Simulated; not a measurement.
# Zone-centre vibrations of KBr

KBr (space group Pm3̄m, No. 221); a = 3.828 Å. Zone-centre modes computed with LDA by linear response (a plane-wave cutoff of 420 eV and 8 × 8 × 8 k-points), at the computed lattice constants. Each line is drawn with a width of 4 cm⁻¹, chosen for the plot; the lines are those of transverse modes, and the longitudinal ones of polar modes lie higher.

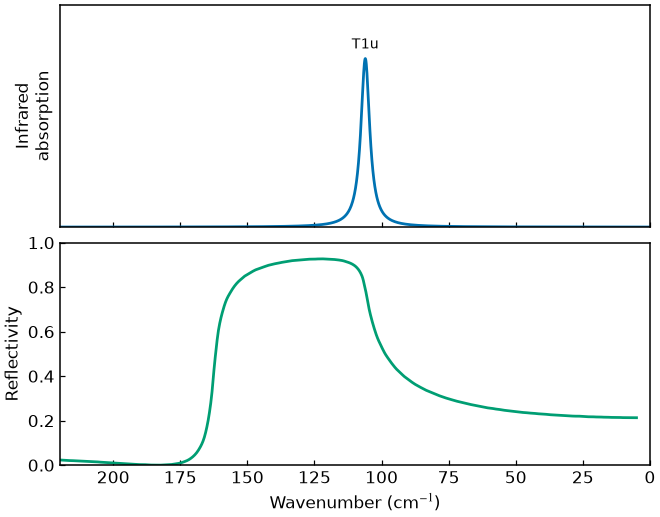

With two atoms in the primitive cell there are 3 optical modes. The two transverse ones lie at 106.1 cm⁻¹; the longitudinal one is lifted by its electric field. The vibrations raise the dielectric constant from 3.13 (electrons alone) to 7.35. By the Lyddane–Sachs–Teller relation the longitudinal partner of the single infrared mode then lies at 163 cm⁻¹. More than 80 % of the light is reflected from about 105 to 155 cm⁻¹: the reststrahlen band. The reflectivity treats each mode as an oscillator whose damping is assumed to be 2 % of its frequency. Away from the zone centre this structure has imaginary frequencies with LDA, so it isn't stable at this level.

KBr normally takes another structure (Fm3̄m).

Run time: 7.5 s on 4 threads of Arm Neoverse V2, shared host (DFPT phonons, LDA, KBr, 2 atoms, k-mesh 8×8×8, cutoff 420 eV).
